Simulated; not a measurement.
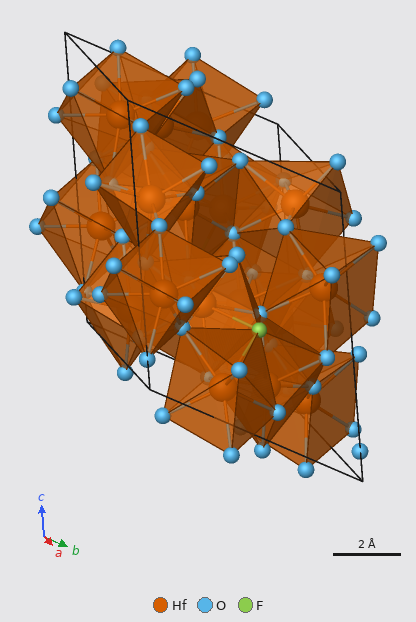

Figure 1. The structure as given in the input (polyhedral view of the cell of the calculation, seen slightly off an axis; polyhedra are completed across the faces of the cell). An atom can appear more than once, as a periodic image.

**Hf16O32F (charge −1): single-point calculation (part 1 of 2)**

System: Hf16O32F (defect cell, 49 atoms in the cell, total charge −1).
Method: DFT PBE, scalar-relativistic, plane waves, PAW, spin-polarised.

The structure derives from a Materials Project entry.

Log
```
Engine: dft, x86_64-unknown-linux-gnu
Pseudopotentials: kind: paw
Pseudopotential: Hf, paw, valence charge 26, recommended cutoff 420 eV (normal), Hf.paw
Pseudopotential: O, paw, valence charge 6, recommended cutoff 420 eV (normal), O.paw
Pseudopotential: F, paw, valence charge 7, recommended cutoff 420 eV (normal), F.paw
Functional definition: PBE
  parameter kappa = 0.804
  parameter beta = 0.06672455060314922
  exchange = pbe_x(kappa = kappa, mu = beta*pi^2/3)
  correlation = pbe_c(beta = beta)
Crystal: 49 atoms, lattice volume = 525.859 Å³
Basis set: ecut = 420 eV, 10293 PW (Γ), exchange–correlation on 120×120×120 points (8 copies of the dense FFT grid, shifted against one another)
Bands: 371, of which v1, the nominal top of the filled ones, is band 308 counted from 1 (307 counted from 0)
Symmetry: 1 space group operations
Space group: P1 (ITA 1), of the structure as read, at distance tolerance 8.1e-5 Å
Magnetic group: BNS 1.1 (UNI 1), of the structure as read, at distance tolerance 8.1e-5 Å
k-points: 8
Non-local potential: Hf, projectors of the file, l = 0: 3, l = 1: 2, l = 2: 2, l = 3: 3
Non-local potential: O, projectors of the file, l = 0: 2, l = 1: 2, l = 2: 1
Non-local potential: F, projectors of the file, l = 0: 2, l = 1: 2, l = 2: 1
PAW form: soft (Blöchl's): semilocal exchange-correlation on the pseudo side does not see the compensation charge
PAW one-centre angular grid: Hf, 590 points (default); XC on 64 Gauss nodes
PAW one-centre angular grid: O, 110 points (default); XC on 64 Gauss nodes
PAW one-centre angular grid: F, 110 points (default); XC on 64 Gauss nodes
Initial density: superposition of atomic densities (chi_scale 0.1, normalization cell, long waves kept (reshape's long-wave potential 0.29 eV rms))
Starting moments: Σ|m| = 1.41 μB on 5 of 49 sites
Initial wavefunctions: pseudopotential atomic-orbital guess
Functional: x = pbe(κ = 0.804, μ = 0.2195149727645171), c = pbe(β = 0.06672455060314922)
SCF iter   1: F=—  HF=-270582.900115 eV  |F-HF|=—  |Δ(HF+E_count)|=         —  Δρ=6.52e-2 (↑6.52e-2 ↓5.90e-2)  dr2=9.11e1  dr2_m=2.59e-1  M=0.003 μB ∫|m|=0.421 μB  β_m=0.30  ethr=3.10e-3  ⟨swp⟩=5.0  Hψ=17517  notcnv=0  defer=341
Mixer restart at iter 1: flushing history
preconditioner: auto → Resta (q_TF=auto, 2.801 Å⁻¹)  ε∞=5.3  [insulator: Δε(μ)=0.163 eV  Ē_g=18.840 eV  σ=0.050 eV  W_gap=0.98  n_scr=196 (ndim 8)  ℏωp=39.1 eV  f_vac=0.000  D(μ)=0.25/eV (n_scr^D=0)  ε∞_Penn≈5.3]
spin=Collinear: Resta preconditioning applied to the charge; magnetization (m = ρ↑ − ρ↓) channel mixes plain (no charge-response kernel on spin).
SCF iter   2: F=—  HF=-270569.670784 eV  |F-HF|=—  |Δ(HF+E_count)|=    1.32e1  Δρ=3.08e-2 (↑3.08e-2 ↓2.88e-2)  dr2=2.19e1  dr2_m=1.78e-1  M=0.000 μB ∫|m|=0.201 μB  β_m=0.40  ethr=3.10e-3  ⟨swp⟩=3.0  Hψ=10933  notcnv=0  defer=894
SCF iter   3: F=—  HF=-270569.516403 eV  |F-HF|=—  |Δ(HF+E_count)|=   1.54e-1  Δρ=1.70e-2 (↑1.52e-2 ↓1.70e-2)  dr2=5.35e0  dr2_m=4.80e-2  M=0.000 μB ∫|m|=0.102 μB  β_m=0.63  ethr=3.10e-3  ⟨swp⟩=2.1  Hψ=10709  notcnv=0  defer=892
SCF iter   4: F=—  HF=-270573.080480 eV  |F-HF|=—  |Δ(HF+E_count)|=    3.56e0  Δρ=5.59e-3 (↑5.59e-3 ↓5.43e-3)  dr2=4.41e-1  dr2_m=2.72e-4  M=0.000 μB ∫|m|=0.018 μB  β_m=0.67  ethr=8.69e-4  ⟨swp⟩=3.0  Hψ=11950  notcnv=0  defer=898
SCF iter   5: F=—  HF=-270573.198860 eV  |F-HF|=—  |Δ(HF+E_count)|=   1.18e-1  Δρ=2.11e-3 (↑2.10e-3 ↓2.11e-3)  dr2=9.38e-2  dr2_m=5.64e-5  M=0.000 μB ∫|m|=0.009 μB  β_m=0.77  ethr=7.16e-5  ⟨swp⟩=2.1  Hψ=10847  notcnv=0  defer=898
SCF iter   6: F=—  HF=-270573.230611 eV  |F-HF|=—  |Δ(HF+E_count)|=   3.18e-2  Δρ=8.62e-4 (↑8.56e-4 ↓8.62e-4)  dr2=1.24e-2  dr2_m=1.26e-6  M=0.000 μB ∫|m|=0.001 μB  β_m=0.65  ethr=1.52e-5  ⟨swp⟩=2.0  Hψ=10974  notcnv=0  defer=898
SCF iter   7: F=—  HF=-270573.221054 eV  |F-HF|=—  |Δ(HF+E_count)|=   9.56e-3  Δρ=3.63e-4 (↑3.61e-4 ↓3.63e-4)  dr2=2.44e-3  dr2_m=3.15e-7  M=0.000 μB ∫|m|=0.000 μB  β_m=0.78  ethr=2.01e-6  ⟨swp⟩=3.0  Hψ=11222  notcnv=0  defer=898
SCF iter   8: F=—  HF=-270573.224243 eV  |F-HF|=—  |Δ(HF+E_count)|=   3.19e-3  Δρ=1.83e-4 (↑1.78e-4 ↓1.83e-4)  dr2=6.17e-4  dr2_m=2.18e-7  M=0.000 μB ∫|m|=0.000 μB  β_m=0.81  ethr=3.96e-7  ⟨swp⟩=2.0  Hψ=10848  notcnv=0  defer=898
SCF iter   9: F=—  HF=-270573.224593 eV  |F-HF|=—  |Δ(HF+E_count)|=   3.50e-4  Δρ=9.68e-5 (↑9.59e-5 ↓9.68e-5)  dr2=1.48e-4  dr2_m=6.92e-8  M=0.000 μB ∫|m|=0.000 μB  β_m=0.72  ethr=1.00e-7  ⟨swp⟩=2.0  Hψ=10864  notcnv=0  defer=898
SCF iter  10: F=—  HF=-270573.224570 eV  |F-HF|=—  |Δ(HF+E_count)|=   2.28e-5  Δρ=2.33e-5 (↑2.33e-5 ↓2.28e-5)  dr2=1.09e-5  dr2_m=2.06e-8  M=0.000 μB ∫|m|=0.000 μB  β_m=0.86  ethr=2.40e-8  ⟨swp⟩=2.0  Hψ=10864  notcnv=0  defer=898
SCF iter  11: F=—  HF=-270573.224582 eV  |F-HF|=—  |Δ(HF+E_count)|=   1.23e-5  Δρ=1.80e-5 (↑1.80e-5 ↓1.78e-5)  dr2=4.97e-6  dr2_m=1.74e-9  M=0.000 μB ∫|m|=0.000 μB  β_m=0.75  ethr=1.78e-9  ⟨swp⟩=2.0  Hψ=10864  notcnv=0  defer=898
SCF iter  12: F=—  HF=-270573.224582 eV  |F-HF|=—  |Δ(HF+E_count)|=   4.35e-7  Δρ=6.25e-6 (↑6.25e-6 ↓6.24e-6)  dr2=6.09e-7  dr2_m=3.49e-10  M=0.000 μB ∫|m|=0.000 μB  β_m=0.73  ethr=8.07e-10  ⟨swp⟩=2.0  Hψ=10864  notcnv=0  defer=898
SCF iter  13: F=—  HF=-270573.224582 eV  |F-HF|=—  |Δ(HF+E_count)|=   3.05e-7  Δρ=2.64e-6 (↑2.62e-6 ↓2.64e-6)  dr2=1.02e-7  dr2_m=1.91e-11  M=0.000 μB ∫|m|=0.000 μB  β_m=0.68  ethr=9.89e-11  ⟨swp⟩=2.0  Hψ=10864  notcnv=0  defer=898
SCF iter  14: F=-270573.224582 eV  HF=-270573.224582 eV  |F-HF|=8.03e-9  |Δ(HF+E_count)|=   5.24e-9  Δρ=1.19e-6 (↑1.19e-6 ↓1.17e-6)  dr2=2.86e-8  dr2_m=7.40e-12  M=0.000 μB ∫|m|=0.000 μB  ethr=1.62e-11  ⟨swp⟩=10.2  Hψ=28727  notcnv=0
SCF 1 converged in 14 iterations: F = -270573.224582 eV  dr2 = 2.86e-8
  greatest PAW one-centre occupation: 0.999 electrons in one spin orbital (limit 2), on the Hf atom at site 15 (counted from 0), in its partial waves of l = 0
```

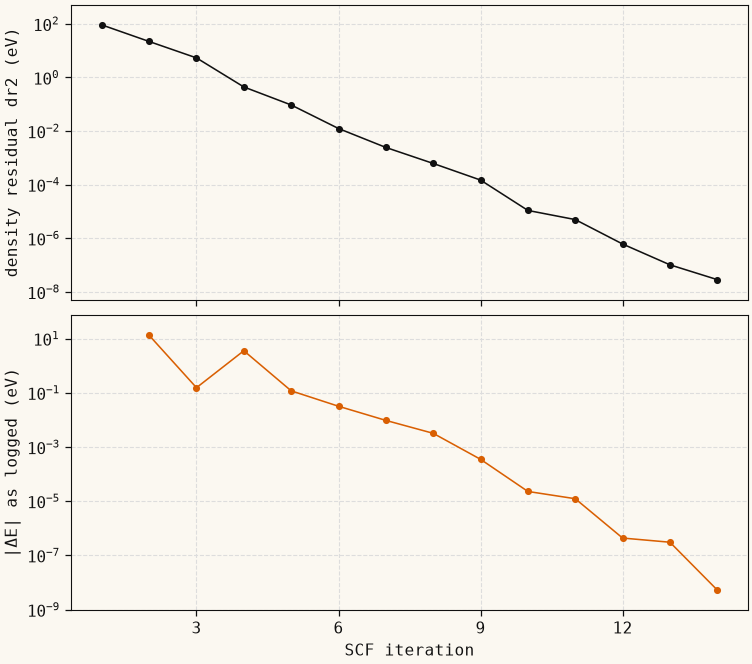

Figure 2. Convergence of the self-consistent field: density residual dr2 and size of the energy change against the SCF iteration. The residual falls at every step.

```
WARN: the starting moments were not kept: the SCF closed with an absolute magnetisation of 3.6e-6 μB, where they sum to 1.41 μB in size (5 sites). That is at most 0.1 of that sum. Measured as dr2_m measures the in/out step, that magnetisation stands 1.9e-12 eV from none, at or under the dr2_threshold of 1.0e-7 eV: it is no larger than a step whose dr2_m would equal this threshold. The system may hold no moment; this SCF shows only that its start led to no more than that. To try another start: raise the starting moments (crystal.atoms[].spin, magnetization.per_species, magnetization.initial_magnetization, or on a non-collinear deck that types none of these the spinor_matrix: blocks that start its atoms; where the total moment is fixed, keep their sum and leave initial_magnetization as it is; typed ones take the place of any that the run laid by itself, positive ones on a crystal's lanthanoids without a Hubbard term where scf.initial_density.shell_occupations: [] is typed) or, if the notice of its spin-set hold's release reads "site moments contracting" or "site moments show no strong build", lengthen the hold (scf.mixing.spin_hold: { on: { confirm: 4 } }). Each may lead to a state that holds a moment. A second SCF, from the converged charge density, with the starting moments and any scf.initial_density.shell_occupations laid on it anew, would have followed, and was not run: the deck does not ask for one (magnetization.retry_lost_moments is false, the default). To let it run, set magnetization.retry_lost_moments: true and run the deck again, where that key's refused combinations let it; where memory then withholds it, that run's warning says so.
SCF converged after 14 iterations
Magnetization: 0.0000 μB (308.0000 up, 308.0000 down)
Absolute magnetization: 0.0000 μB (∫|ρ↑−ρ↓|, with the PAW one-centre terms)
Spin contamination: 0.0000 ħ² per cell (⟨S²⟩ above its minimum at these occupations)
Per-site moments (μB) at R_I (Å): [(5.6595478803609246e-9, 0.8299269237078232), (5.925281629970024e-9, 0.8265860455890779), (2.0523969252986734e-8, 0.832462888677024), (7.336209090519138e-8, 0.8614995563267491), (4.326691249434496e-9, 0.8337898404826655), (3.255904353268245e-8, 0.8419877689010062), (1.938140937507237e-8, 0.8351600998027668), (5.7044886334937825e-9, 0.8387419024124793), (9.829701529872996e-9, 0.8303274335415055), (3.650375518089578e-9, 0.8346321473791896), (6.565103480537483e-9, 0.8285377423988647), (6.531901679390998e-9, 0.8339857114587401), (1.7412267516708104e-8, 0.8472376455692027), (6.689781037493758e-8, 0.8535483120683961), (3.887899701406241e-9, 0.8321004256624929), (3.618267239484153e-9, 0.8354586754137815), (-5.04128952117313e-9, 0.8303274335415055), (-9.888893808843875e-9, 0.8346321473791896), (-7.67745048701987e-9, 0.8285377423988647), (-2.4767903049051965e-8, 0.8339857114587401), (-1.2737471199577292e-8, 0.8354586754137815), (-1.4399240671923478e-8, 0.8321004256624929), (-3.4245082952223805e-7, 0.8535483120683961), (-2.5752389003620698e-8, 0.8472376455692027), (-9.539917850861652e-9, 0.8618209603919207), (-1.4636717186615031e-8, 0.8741848599267495), (-9.969287709627774e-9, 0.8736651684696694), (-1.7331875033798837e-8, 0.8358981641250309), (-2.138368970492103e-8, 0.866696690324413), (-1.8931902172988502e-8, 0.8644242720879427), (-2.0505275323226822e-8, 0.8614995563267491), (-1.9935452048347702e-8, 0.8717949454414531), (-1.995938586012446e-8, 0.8677510265199601), (-6.895145593480048e-8, 0.861059982296456), (-1.6460400660944227e-8, 0.8307579633972713), (-7.463580893712557e-9, 0.8888526095996013), (-1.3858561632056653e-8, 0.8703220435896718), (-7.465378349590627e-8, 0.8806312543663943), (-1.6706653742490206e-8, 0.8673386929968426), (-1.9253137728114588e-8, 0.8738067353672135), (-2.069872108875617e-8, 0.832462888677024), (-7.353167600701799e-7, 0.8596854961315192), (-9.331374736135825e-9, 0.8299269237078232), (-1.0390810460904668e-8, 0.8265860455890779), (-1.1426136912495011e-8, 0.8337898404826655), (-2.1990177961467704e-8, 0.8378900332323516), (-1.0984462244975263e-8, 0.8351600998027668), (-9.620476539179237e-9, 0.8387419024124793), (-3.3055147213507655e-8, 0.9010660305908241)]
Free energy (F): -270573.224582 eV
Harris-Foulkes:  -270573.224582 eV  (|F-HF|=8.03e-9)
Internal energy: -270573.224582 eV  (E = F + TS)
E sigma→0 (E₀):  -270573.224582 eV
Fermi energy:    18.573794 eV
--- Per-component energies (eV) ---
  E_band       = 859.033044
  E_kinetic    = 12626.277160
  E_local      = -92997.554577  (includes V_loc(G=0)·N_el)
  E_nonlocal   = -18269.148595
  E_hartree    = 42670.127620
  E_xc         = -7267.969016
  E_vxc        = -7410.819617  (∫ρ·V_xc dr)
  E_paw        = -116107.429955  (= ΣΔE_a)
  E_vpaw       = 21569.938068  (= ΣTr[D̂ρ^β])
  E_aug_tail   = 0.081696  (compensation charges beyond the density's cutoff)
  E_ewald      = -91227.608915
  E_smearing   = -0.000000  (= −TS)
  E_closure    = 0.000000  (closes the sum)
  E_deformation_potential = -24.749066  (in the stress; not in F)
  Σ components = -270573.224582   (vs F -270573.224582, Δ=0.00e0)
--- Forces (eV/Å), atoms counted from 1 ---
  atom   1  Hf     0.20639276     0.13259039    -0.04086002
  atom   2  Hf    -0.10439194     0.18010419     0.05509178
  atom   3  Hf     0.78185903    -1.06983769    -1.51430220
  atom   4  Hf    -0.93171769    -1.28647986     1.95632885
  atom   5  Hf    -0.02662853     0.18990998     0.16562985
  atom   6  Hf     1.46841964    -0.67040004    -0.69662603
  atom   7  Hf    -1.62394268    -0.93029505     0.66834872
  atom   8  Hf    -0.02323982     0.03952405    -0.17847287
  atom   9  Hf     0.36222050     0.38299520     0.40398130
  atom  10  Hf     0.13648540    -0.01773161    -0.24882598
  atom  11  Hf    -0.52367068     0.41750930    -0.36096492
  atom  12  Hf    -0.12592092     0.05372017     0.06722898
  atom  13  Hf    -0.04257798     0.09780332     0.09939742
  atom  14  Hf     0.28311596     2.87166352    -0.40052353
  atom  15  Hf    -0.09064305    -0.00181740     0.13376405
  atom  16  Hf    -0.02943922    -0.60547099    -0.07273365
  atom  17  O     -0.69516996     0.03756440    -0.28266497
  atom  18  O     -0.05089691     0.04088451     0.01399465
  atom  19  O      0.37602908     0.15442762     0.84128494
  atom  20  O      0.35832290    -0.14836563    -0.23056277
  atom  21  O     -0.03057456    -0.01238378    -0.06250068
  atom  22  O     -0.10657270    -0.01803235     0.06123798
  atom  23  O      1.76561173     0.09195595     2.28811100
  atom  24  O      0.01262344    -0.06255806    -0.11802833
  atom  25  O      0.21542033     0.06438623    -0.09452279
  atom  26  O     -0.13976025    -0.36380527    -0.14604840
  atom  27  O     -0.17027057     0.06855432     0.12646238
  atom  28  O     -0.15870570     0.50501839     0.02743675
  atom  29  O      0.12274023    -0.01583258     0.02196344
  atom  30  O     -0.15199883    -0.23925153     0.18558422
  atom  31  O     -0.07720256     0.03525899    -0.17596668
  atom  32  O     -0.16652240     0.38688165     0.13755278
  atom  33  O      0.24624344    -0.49081988     0.08431839
  atom  34  O     -0.04668393     0.04739910     0.07857275
  atom  35  O      0.04458648     0.37810067     0.07253550
  atom  36  O      0.08383102     0.22606782    -0.18432030
  atom  37  O     -0.09359345    -0.00295005     0.03414683
  atom  38  O      0.16053859    -0.22893407    -0.15182121
  atom  39  O      0.01281958     0.09754090     0.05825305
  atom  40  O      0.17953108     0.32751835    -0.04676872
  atom  41  O     -0.19096652    -0.12386186     0.28718092
  atom  42  O     -1.70388751     0.25806283    -2.32392637
  atom  43  O     -0.01191954    -0.02392598    -0.01478654
  atom  44  O      0.12417882     0.09851963    -0.01612323
  atom  45  O     -0.04836433     0.04061307    -0.07359203
  atom  46  O     -0.37319478    -0.15874528     0.43056222
  atom  47  O      0.62274187    -0.27256635    -0.12057443
  atom  48  O      0.02022247     0.01723808     0.03616295
  atom  49  F      0.15451163    -0.49769723    -0.77970428
  max |Σ_I F_I| component: 8.92e-5 eV/Å
--- Band table (eV; the first three rows and the last of 16) ---
  k-point 0 ↑: bands = ["-45.1783", "-45.0724", "-45.0632", "-45.0601", "-45.0514", "-45.0295", "-45.0274", "-45.0170", "-45.0146", "-44.8848", ... 161 levels left out ..., "5.3152", "5.3199", "5.3268", "5.3297", "5.3327", "5.3356", "5.3381", "5.3393", "5.3419", "5.3443", "5.3451", "5.3496", "5.3526", "5.3539", "5.3552", "5.3566", "5.3597", "5.3619", "5.3641", "5.3663", "5.3711", "5.3739", "5.3807", "5.3820", "5.3834", "5.3885", "5.3899", "5.3917", "5.3978",
      "5.4047", "5.4310", "5.6640", "5.6658", "5.6855", "5.7043", "5.7092", "5.7394", "5.7491", "9.5771", "9.7286", "9.8508", "9.9436", "10.0292", "10.1365", "10.3552", "10.4116", "10.5338", "10.5673", "10.7473", "10.7581", "10.8101", "10.8241", "10.9103", "10.9550", "10.9703", "11.0474", "11.0684", "11.1765", "11.2033", "11.2627", "11.3969", "11.4061", "11.5038", "11.5300", "11.5529", "11.6059", "11.7249", "11.7840", "11.8351",
      "11.9074", "11.9600", "12.0219", "12.0498", "12.1255", "12.1417", "12.1759", "12.1969", "12.2096", "12.2602", "12.3225", "12.4485", "12.4799", "12.5181", "12.6154", "12.6670", "12.7165", "12.7581", "12.8314", "12.8814", "12.9641", "13.0476", "13.0630", "13.1324", "13.1916", "13.2207", "13.2518", "13.2919", "13.3475", "13.4130", "13.4719", "13.5929", "13.6604", "13.6943", "13.7401", "13.7993", "13.8103", "13.8545", "13.8820", "13.9031",
      "13.9467", "14.0035", "14.0326", "14.0746", "14.1565", "14.1877", "14.2796", "14.2962", "14.3732", "14.4255", "14.4415", "14.4988", "14.5574", "14.6366", "14.6784", "14.7057", "14.7559", "14.7940", "14.8218", "14.8747", "14.9779", "15.0165", "15.1062", "15.2288", "15.3775", "15.5911", "15.9440", "17.3056", "19.9170", "19.9871", "20.1461", "20.2889", "20.3344", "20.4442", "20.4557", "20.5221", "20.6060", "20.6570", "20.7100", "20.7826",
      "20.8122", "20.8976", "20.9400", "21.0683", "21.1498", "21.1624", "21.2882", "21.3450", "21.3978", "21.4406", "21.4751", "21.5686", "21.5912", "21.6459", "21.6697", "21.7435", "21.8048", "21.8385", "21.9668", "22.0944", "22.1416", "22.1805", "22.2453", "22.2664", "22.3712", "22.4875", "22.5399", "22.6014", "22.6579", "22.8565", "22.8792", "22.9739", "23.0024", "23.0591", "23.0949", "23.2007", "23.3404", "23.5231", "23.5595", "23.7141",
      "23.7516", "23.7929", "23.8503", "23.9090", "23.9315", "23.9853", "24.0989", "24.2249", "24.2889", "24.3588", "24.4311"]
```

Timing: the run behind this (49 atoms in its input) took 2.5 min of wall time on 4 threads of Intel Xeon 6975P-C (Granite Rapids), with a peak memory of 4.9 GiB. The command was `dft run input.yaml --threads 4 --pin off --max-ram 10240MiB --backend cpu --events-out ev --progress --plain --runs-dir out`. The host was shared, so the time is rough. The program was a development build.
